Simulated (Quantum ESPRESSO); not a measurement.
# Electron bands of RbScS₂

RbScS₂, trigonal, space group R3̄m (No. 166), a = 3.830 Å and c = 22.656 Å. The bands below were computed with PBE in Quantum ESPRESSO (a plane-wave cutoff of 544 eV and 8 × 8 × 8 k-points). Dots are the computed points. Zero is the top of the valence band.

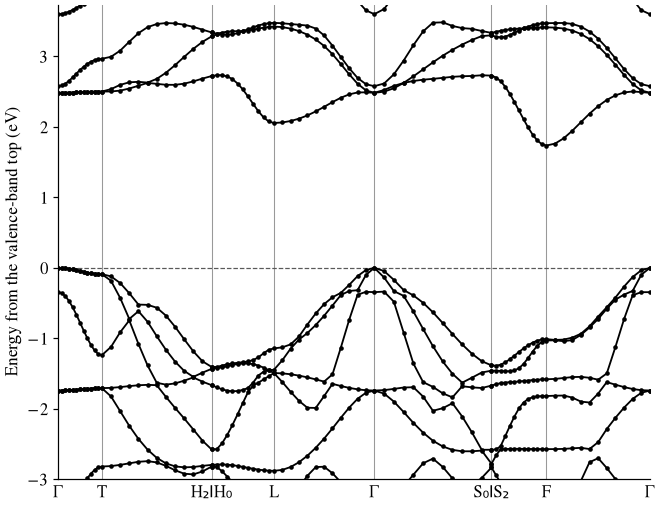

**Where on the path does the valence band peak?** At Γ.

**Where is the bottom of the conduction band?** At F.

**Is the gap on this path direct, and how large is it?** Indirect, 1.74 eV; the smallest vertical gap is 2.48 eV.

Gaps from PBE tend to fall short of measured ones, often by a third or more.

Wall times in the study that this comes from, which may hold more runs than are used here (Quantum ESPRESSO's pw.x, PBE, RbScS2, 4 atoms, cutoff 544.2 eV), all on 4 MPI ranks of Arm Neoverse V2, shared host:

| run | k-mesh | wall time |
| --- | --- | --- |
| SCF | 8×8×8 | 52 s |
| bands at fixed density | – | 68 s |

Each time is that of one step. Some steps read the files of earlier runs, which need not all be listed here.

[This study's Quantum ESPRESSO runs used version 7.5.]
